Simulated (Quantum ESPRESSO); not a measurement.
# CdS (Greenockite): functionals and potentials for phonons

How much do the vibrations of CdS (Greenockite) move from one level of theory to another?

Program: Quantum ESPRESSO 7.5. Level of theory: DFT LDA, scalar-relativistic, plane waves, GBRV ultrasoft pseudopotentials. Results are calculated unless marked as measured.

The database entry behind the starting cell differs from later determinations by our own check (about 0.35 % long), so it need not match the best structure at ambient conditions.

## Step 1: The starting structure

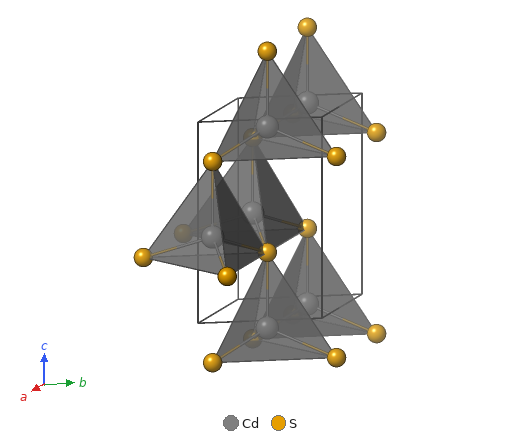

The cell as given, slightly off an axis (cadmium grey, sulfur orange). 2×1×1 cells are drawn. Some periodic images of atoms are drawn too.

Coordinates:

```cif
data_structure
_symmetry_space_group_name_H-M 'P6_3mc'
_symmetry_Int_Tables_number 186
_cell_length_a 4.1500
_cell_length_b 4.1500
_cell_length_c 6.7370
_cell_angle_alpha 90.000
_cell_angle_beta 90.000
_cell_angle_gamma 120.000
_cell_volume 100.48
loop_
_atom_site_label
_atom_site_type_symbol
_atom_site_symmetry_multiplicity
_atom_site_Wyckoff_symbol
_atom_site_fract_x
_atom_site_fract_y
_atom_site_fract_z
_atom_site_occupancy
Cd1 Cd 2 b 0.33333 0.66667 0.00000 1
S1 S 2 b 0.33333 0.66667 0.37500 1
```

## Step 2: A probe with smearing

A cheap run with smearing and empty bands tells whether the crystal has a gap, which decides between fixed occupations and smearing later on.

The input, probe.in:

```
&control
   calculation = 'scf'
   prefix = 'x'
   outdir = './tmp'
   pseudo_dir = './pseudo'
   tprnfor = .true.
   tstress = .true.
   verbosity = 'high'
/
&system
   ibrav = 4
   celldm(1) = 7.84236342
   celldm(3) = 1.62337349
   nat = 4
   ntyp = 2
   ecutwfc = 40.0
   ecutrho = 240.0
   occupations = 'smearing'
   smearing = 'gaussian'
   degauss = 0.01
/
&electrons
   conv_thr = 1.0d-07
   mixing_beta = 0.7
   electron_maxstep = 100
/
ATOMIC_SPECIES
 Cd    112.4140  Cd.upf
 S      32.0600  S.upf
ATOMIC_POSITIONS crystal
 Cd     0.333333333   0.666666667   0.000000000
 Cd     0.666666667   0.333333333   0.500000000
 S      0.333333333   0.666666667   0.375000000
 S      0.666666667   0.333333333   0.875000000
K_POINTS automatic
 6 6 4 0 0 0
```

On the command line:

```bash
$ OMP_NUM_THREADS=1 mpirun -n 4 pw.x -nk 4 -in probe.in > probe.out
```

What it wrote:

```text
[banners, grids, parts of the stress and lines that vanish by symmetry left out]
Program PWSCF v.7.5
     bravais-lattice index     =            4
     lattice parameter (alat)  =       7.8424  a.u.
[...]
kinetic-energy cutoff     =      40.0000  Ry
     charge density cutoff     =     240.0000  Ry
     scf convergence threshold =      1.0E-07
[...]
Exchange-correlation=  SLA  PZ   NOGX NOGC
                           (   1   1   0   0   0   0   0)
[...]
12 Sym. Ops. (no inversion) found ( 6 have fractional translation)
[...]
(     0          1          0      )
                  (     0          0          1      )
[...]
(  0.0000000  1.0000000  0.0000000 )
                  (  0.0000000  0.0000000  1.0000000 )
[...]
(     0         -1          0      )       (  0.0000000 )
[...]
(     0          0          1      )
[...]
( -0.8660254 -0.5000000  0.0000000 )
                  (  0.0000000  0.0000000  1.0000000 )
[...]
number of k points=    21  Gaussian smearing, width (Ry)=  0.0100
[...]
End of self-consistent calculation
[...]
the Fermi energy is     5.6330 ev
!    total energy              =    -277.39239443 Ry
[...]
convergence has been achieved in   8 iterations
[...]
atom    1 type  1   force =     0.00000000    0.00000000   -0.00239359
     atom    2 type  1   force =     0.00000000    0.00000000   -0.00239359
     atom    3 type  2   force =     0.00000000    0.00000000    0.00239359
     atom    4 type  2   force =     0.00000000    0.00000000    0.00239359
[...]
Total force =     0.004787     Total SCF correction =     0.000053
[...]
total   stress  (Ry/bohr**3)                   (kbar)     P=      -30.39
[...]
XML data file, charge density, pseudopotentials, collected wavefunctions

   JOB DONE.
```

The job ended after 9.2 s (4 MPI ranks of Arm Neoverse V1, shared host; 36 s of CPU time).

This step gave:

- volume per atom: 25.12 Å³
- pressure: -3.039 GPa
- gap on the k-mesh: 0.8780 eV

A gap of 0.88 eV opens on this mesh, so the crystal is taken as an insulator; the start stands at -3.0 GPa.

## Step 3: Relaxation

The relaxation runs at a cutoff a fifth above that of the response, since stress converges more slowly with the basis than frequencies do. Forces and stress are brought to rest with tight thresholds.

The input, relax.in:

```
&control
   calculation = 'vc-relax'
   prefix = 'x'
   outdir = './tmp'
   pseudo_dir = './pseudo'
   tprnfor = .true.
   tstress = .true.
   forc_conv_thr = 2.0d-05
   etot_conv_thr = 1.0d-07
   nstep = 40
/
&system
   ibrav = 4
   celldm(1) = 7.84236342
   celldm(3) = 1.62337349
   nat = 4
   ntyp = 2
   ecutwfc = 48
   ecutrho = 288.0
   occupations = 'fixed'
   nbnd = 20
/
&electrons
   conv_thr = 1.0d-11
   mixing_beta = 0.7
   electron_maxstep = 100
/
&ions
/
&cell
   press_conv_thr = 0.2
/
ATOMIC_SPECIES
 Cd    112.4140  Cd.upf
 S      32.0600  S.upf
ATOMIC_POSITIONS crystal
 Cd     0.333333333   0.666666667   0.000000000
 Cd     0.666666667   0.333333333   0.500000000
 S      0.333333333   0.666666667   0.375000000
 S      0.666666667   0.333333333   0.875000000
K_POINTS automatic
 6 6 4 0 0 0
```

On the command line:

```bash
$ OMP_NUM_THREADS=1 mpirun -n 4 pw.x -nk 4 -in relax.in > relax.out
```

What it wrote:

```text
[banners, grids, parts of the stress and lines that vanish by symmetry left out]
[banner, memory and clock lines left out]
Program PWSCF v.7.5

[...]
kinetic-energy cutoff     =      48.0000  Ry
     charge density cutoff     =     288.0000  Ry
     scf convergence threshold =      1.0E-11
[...]
energy convergence thresh.=      1.0E-07
     force convergence thresh. =      2.0E-05
     press convergence thresh. =      2.0E-01
     Exchange-correlation=  SLA  PZ   NOGX NOGC
                           (   1   1   0   0   0   0   0)
[...]
12 Sym. Ops. (no inversion) found ( 6 have fractional translation)
[...]
number of k points=    21
[...]
End of self-consistent calculation
[...]
highest occupied, lowest unoccupied level (ev):     5.1866    6.0646
!    total energy              =    -277.39335055 Ry
[...]
convergence has been achieved in  16 iterations
[...]
atom    1 type  1   force =     0.00000000    0.00000000   -0.00240116
     atom    2 type  1   force =     0.00000000    0.00000000   -0.00240116
     atom    3 type  2   force =     0.00000000    0.00000000    0.00240116
     atom    4 type  2   force =    -0.00000000   -0.00000000    0.00240116
     Total force =     0.004802     Total SCF correction =     0.000000
[...]
total   stress  (Ry/bohr**3)                   (kbar)     P=      -29.99
[...]
number of bfgs steps    =   0
[...]
CELL_PARAMETERS (alat=  7.84236342)
[...]
ATOMIC_POSITIONS (crystal)
Cd               0.3333333330        0.6666666670       -0.0001886059
Cd               0.6666666670        0.3333333330        0.4998113941
S                0.3333333330        0.6666666670        0.3751886059
S                0.6666666670        0.3333333330        0.8751886059
[...]
New effective cutoffs (rho, wfc):  290.96   48.52
[...]
End of self-consistent calculation
[...]
highest occupied, lowest unoccupied level (ev):     5.3842    6.2961
!    total energy              =    -277.39519388 Ry
[...]
convergence has been achieved in   7 iterations
[...]
atom    1 type  1   force =    -0.00000000    0.00000000   -0.00174360
     atom    2 type  1   force =     0.00000000    0.00000000   -0.00174360
     atom    3 type  2   force =    -0.00000000    0.00000000    0.00174360
     atom    4 type  2   force =     0.00000000   -0.00000000    0.00174360
     Total force =     0.003487     Total SCF correction =     0.000006
[...]
total   stress  (Ry/bohr**3)                   (kbar)     P=      -21.81
[...]
number of bfgs steps    =   1
[...]
CELL_PARAMETERS (alat=  7.84236342)
[...]
ATOMIC_POSITIONS (crystal)
[...]
New effective cutoffs (rho, wfc):  295.78   49.33
[...]
End of self-consistent calculation
[...]
highest occupied, lowest unoccupied level (ev):     5.6894    6.6513
!    total energy              =    -277.39678852 Ry
[...]
convergence has been achieved in   9 iterations
[...]
atom    1 type  1   force =     0.00000000   -0.00000000   -0.00056087
     atom    2 type  1   force =     0.00000000    0.00000000   -0.00056087
     atom    3 type  2   force =     0.00000000    0.00000000    0.00056087
     atom    4 type  2   force =    -0.00000000    0.00000000    0.00056087
     Total force =     0.001122     Total SCF correction =     0.000010
[...]
!    total energy              =    -277.39702706 Ry
[...]
convergence has been achieved in   6 iterations
[...]
Total force =     0.000172     Total SCF correction =     0.000002
[...]
total   stress  (Ry/bohr**3)                   (kbar)     P=       -0.02
[...]
number of bfgs steps    =   5
[...]
New effective cutoffs (rho, wfc):  298.51   49.78
[...]
highest occupied, lowest unoccupied level (ev):     5.8650    6.8544
!    total energy              =    -277.39702710 Ry
[...]
convergence has been achieved in   7 iterations
[...]
Total force =     0.000117     Total SCF correction =     0.000001
[...]
total   stress  (Ry/bohr**3)                   (kbar)     P=       -0.01
[...]
number of bfgs steps    =   6
[...]
New effective cutoffs (rho, wfc):  298.52   49.79
[...]
highest occupied, lowest unoccupied level (ev):     5.8654    6.8547
!    total energy              =    -277.39702713 Ry
[...]
convergence has been achieved in   7 iterations
[...]
Total force =     0.000044     Total SCF correction =     0.000000
[...]
total   stress  (Ry/bohr**3)                   (kbar)     P=        0.00
[...]
number of bfgs steps    =   7
[...]
CELL_PARAMETERS (alat=  7.84236342)
[...]
ATOMIC_POSITIONS (crystal)
[...]
New effective cutoffs (rho, wfc):  298.54   49.79
[...]
End of self-consistent calculation
[...]
highest occupied, lowest unoccupied level (ev):     5.8657    6.8549
!    total energy              =    -277.39702716 Ry
[...]
convergence has been achieved in   7 iterations
[...]
atom    1 type  1   force =    -0.00000000   -0.00000000   -0.00001228
     atom    2 type  1   force =    -0.00000000    0.00000000   -0.00001228
     atom    3 type  2   force =    -0.00000000   -0.00000000    0.00001228
     atom    4 type  2   force =     0.00000000    0.00000000    0.00001228
     Total force =     0.000025     Total SCF correction =     0.000000
[...]
total   stress  (Ry/bohr**3)                   (kbar)     P=        0.01
[...]
bfgs converged in   9 scf cycles and   8 bfgs steps
[...]
End of BFGS Geometry Optimization
     Final enthalpy           =    -277.3970271639 Ry
     File ./tmp/x.bfgs deleted, as requested
[...]
CELL_PARAMETERS (alat=  7.84236342)
[...]
ATOMIC_POSITIONS (crystal)
[...]
S                0.3333333330        0.6666666670        0.3755526172
S                0.6666666670        0.3333333330        0.8755526172
[...]
Final scf calculation at the relaxed structure.
[...]
kinetic-energy cutoff     =      48.0000  Ry
     charge density cutoff     =     288.0000  Ry
     scf convergence threshold =      1.0E-13
[...]
press convergence thresh. =      2.0E-01
     Exchange-correlation=  SLA  PZ   NOGX NOGC
                           (   1   1   0   0   0   0   0)
[...]
12 Sym. Ops. (no inversion) found ( 6 have fractional translation)
[...]
number of k points=    21
[...]
c_bands:  1 eigenvalues not converged
[...]
c_bands:  1 eigenvalues not converged
[...]
End of self-consistent calculation
[...]
highest occupied, lowest unoccupied level (ev):     5.8657    6.8549
!    total energy              =    -277.39637563 Ry
[...]
convergence has been achieved in  19 iterations
[...]
atom    1 type  1   force =    -0.00000000   -0.00000000   -0.00000974
     atom    2 type  1   force =     0.00000000   -0.00000000   -0.00000974
     atom    3 type  2   force =     0.00000000    0.00000000    0.00000974
     atom    4 type  2   force =    -0.00000000    0.00000000    0.00000974
     Total force =     0.000019     Total SCF correction =     0.000000
[...]
total   stress  (Ry/bohr**3)                   (kbar)     P=        1.58
[...]
XML data file, charge density, pseudopotentials, collected wavefunctions
```

Run time: 2.5 min. Hardware: 4 MPI ranks; 9.8 min of CPU time.

Step by step:

| step | energy less that of the first step (eV) | largest force (eV/Å) | pressure (GPa) | volume (Å³) |
| --- | --- | --- | --- | --- |
| 1 | 0.0000 | 0.0617 | -3.00 | 100.48 |
| 2 | -0.0251 | 0.0448 | -2.18 | 98.95 |
| 3 | -0.0468 | 0.0144 | -0.83 | 96.70 |
| 4 | -0.0500 | 0.0056 | 0.06 | 95.36 |
| 5 | -0.0500 | 0.0030 | 0.00 | 95.45 |
| 6 | -0.0500 | 0.0022 | 0.00 | 95.45 |
| 7 | -0.0500 | 0.0015 | 0.00 | 95.45 |
| 8 | -0.0500 | 0.0006 | 0.00 | 95.45 |
| 9 | -0.0500 | 0.0003 | 0.00 | 95.45 |
| 10 | -0.0412 | 0.0003 | 0.16 | 95.45 |

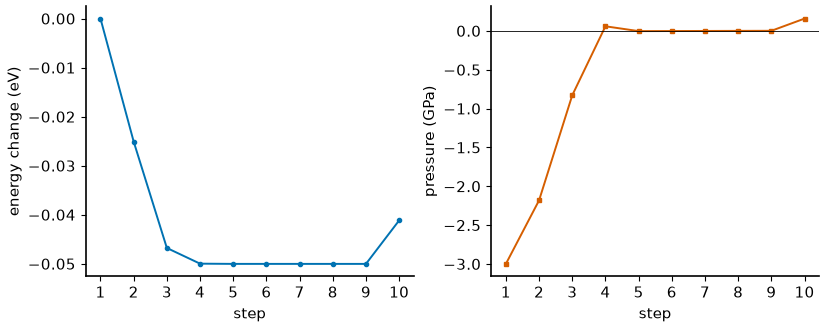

Energy and pressure along the relaxation.

| conventional cell, symmetrised | before | after | change |
| --- | --- | --- | --- |
| a (Å) | 4.150 | 4.075 | -1.8 % |
| b (Å) | 4.150 | 4.075 | -1.8 % |
| c (Å) | 6.737 | 6.638 | -1.5 % |
| volume (Å³/atom) | 25.12 | 23.86 | -5.0 % |

The relaxed structure:

```
CELL_PARAMETERS angstrom
4.07478 0.00000 0.00000
-2.03739 3.52886 0.00000
0.00000 0.00000 6.63775
ATOMIC_POSITIONS crystal
Cd 0.33333 0.66667 0.99945
Cd 0.66667 0.33333 0.49945
S 0.33333 0.66667 0.37555
S 0.66667 0.33333 0.87555
```

The last row of the table of steps is pw.x's closing run on a basis chosen anew for the final cell, so its energy can jump.

This step gave:

| Item | Value |
| --- | --- |
| volume per atom | 23.86 Å³ |
| pressure | 0.1577 GPa |
| gap on the k-mesh | 0.9892 eV |

The volume changes by -5.0 % from the cell with which this run began.

## Step 4: Relaxing the cell and atoms

A variable-cell run keeps the plane waves of its start, so its end shows a stress on a fresh basis; a second run from that cell removes it.

relax.in, as its differences from that of step 3:

```diff
@@ -13,4 +13,4 @@
    ibrav = 4
-   celldm(1) = 7.84236342
-   celldm(3) = 1.62337349
+   celldm(1) = 7.70022026
+   celldm(3) = 1.62898306
    nat = 4
@@ -36,6 +36,6 @@
 ATOMIC_POSITIONS crystal
- Cd     0.333333333   0.666666667   0.000000000
- Cd     0.666666667   0.333333333   0.500000000
- S      0.333333333   0.666666667   0.375000000
- S      0.666666667   0.333333333   0.875000000
+ Cd     0.333333333   0.666666667  -0.000552617
+ Cd     0.666666667   0.333333333   0.499447383
+ S      0.333333333   0.666666667   0.375552617
+ S      0.666666667   0.333333333   0.875552617
 K_POINTS automatic
```

What it wrote:

```text
[banners, grids, parts of the stress and lines that vanish by symmetry left out]
[banner, memory and clock lines left out]
Program PWSCF v.7.5

[...]
kinetic-energy cutoff     =      48.0000  Ry
     charge density cutoff     =     288.0000  Ry
     scf convergence threshold =      1.0E-11
[...]
energy convergence thresh.=      1.0E-07
     force convergence thresh. =      2.0E-05
     press convergence thresh. =      2.0E-01
     Exchange-correlation=  SLA  PZ   NOGX NOGC
                           (   1   1   0   0   0   0   0)
[...]
12 Sym. Ops. (no inversion) found ( 6 have fractional translation)
[...]
number of k points=    21
[...]
End of self-consistent calculation
[...]
highest occupied, lowest unoccupied level (ev):     5.8657    6.8549
!    total energy              =    -277.39637563 Ry
[...]
press convergence thresh. =      2.0E-01
     Exchange-correlation=  SLA  PZ   NOGX NOGC
                           (   1   1   0   0   0   0   0)
[...]
12 Sym. Ops. (no inversion) found ( 6 have fractional translation)
[...]
number of k points=    21
[...]
End of self-consistent calculation
[...]
highest occupied, lowest unoccupied level (ev):     5.8333    6.8172
!    total energy              =    -277.39640536 Ry
[...]
convergence has been achieved in  17 iterations
[...]
atom    1 type  1   force =     0.00000000   -0.00000000    0.00000125
     atom    2 type  1   force =     0.00000000    0.00000000    0.00000125
     atom    3 type  2   force =    -0.00000000    0.00000000   -0.00000125
     atom    4 type  2   force =    -0.00000000   -0.00000000   -0.00000125
     Total force =     0.000003     Total SCF correction =     0.000000
[...]
total   stress  (Ry/bohr**3)                   (kbar)     P=       -0.06
[...]
XML data file, charge density, pseudopotentials, collected wavefunctions
```

It took 85 s on 4 MPI ranks.

Little changed from the start: no atom moved by 0.005 Å and no cell edge by 0.1 %.

Read from the output:

| Quantity | Value |
| --- | --- |
| volume per atom | 23.92 Å³ |
| pressure | -0.006667 GPa |
| gap on the k-mesh | 0.9839 eV |

The volume changes by +0.2 % from the cell with which this run began.

## Step 5: Self-consistent run for the response

Perturbation theory inherits every error of the wavefunctions, so the threshold is set near the limit of the arithmetic. With a gap, occupations are fixed, which also allows the response to an electric field.

The input, scf.in:

```
&control
   calculation = 'scf'
   prefix = 'x'
   outdir = './tmp'
   pseudo_dir = './pseudo'
   tprnfor = .true.
   tstress = .true.
/
&system
   ibrav = 4
   celldm(1) = 7.70625645
   celldm(3) = 1.62905407
   nat = 4
   ntyp = 2
   ecutwfc = 40.0
   ecutrho = 240.0
   occupations = 'fixed'
   nbnd = 20
/
&electrons
   conv_thr = 1.0d-12
   mixing_beta = 0.7
   electron_maxstep = 100
/
ATOMIC_SPECIES
 Cd    112.4140  Cd.upf
 S      32.0600  S.upf
ATOMIC_POSITIONS crystal
 Cd     0.333333333   0.666666667  -0.000554569
 Cd     0.666666667   0.333333333   0.499445431
 S      0.333333333   0.666666667   0.375554569
 S      0.666666667   0.333333333   0.875554569
K_POINTS automatic
 6 6 4 0 0 0
```

On the command line:

```bash
$ OMP_NUM_THREADS=1 mpirun -n 4 pw.x -nk 4 -in scf.in > scf.out
```

What it wrote:

```text
[banners, grids, parts of the stress and lines that vanish by symmetry left out]
[banner, memory and clock lines left out]
Program PWSCF v.7.5

[...]
kinetic-energy cutoff     =      40.0000  Ry
     charge density cutoff     =     240.0000  Ry
     scf convergence threshold =      1.0E-12
[...]
Exchange-correlation=  SLA  PZ   NOGX NOGC
                           (   1   1   0   0   0   0   0)
[...]
12 Sym. Ops. (no inversion) found ( 6 have fractional translation)
[...]
number of k points=    21
[...]
End of self-consistent calculation
[...]
highest occupied, lowest unoccupied level (ev):     5.8334    6.8172
!    total energy              =    -277.39545032 Ry
[...]
convergence has been achieved in  13 iterations
[...]
atom    1 type  1   force =     0.00000000    0.00000000    0.00000013
     atom    2 type  1   force =     0.00000000    0.00000000    0.00000013
     atom    3 type  2   force =     0.00000000    0.00000000   -0.00000013
     atom    4 type  2   force =    -0.00000000   -0.00000000   -0.00000013
     Total force =     0.000000     Total SCF correction =     0.000000
[...]
total   stress  (Ry/bohr**3)                   (kbar)     P=       -0.21
[...]
XML data file, charge density, pseudopotentials, collected wavefunctions
```

Elapsed: 12 s, on 4 MPI ranks.

Read from the output:

| Quantity | Value |
| --- | --- |
| pressure | -0.02167 GPa |
| gap on the k-mesh | 0.9838 eV |

The cell stands at -0.022 GPa, close enough for phonons.

[end of part 1 of 4]

[Host names and launcher messages were left out of these logs when they were recorded.]

[Logs are printed without paths, hosts, clocks, repeated set-up lines and the standing remarks that a program may print on its own settings, such as how far it seeks lower states.]

[Hosts, paths, dates, database ids (printed as entryN), source tags and the programs' standing remarks are cut or masked in the printed files.]
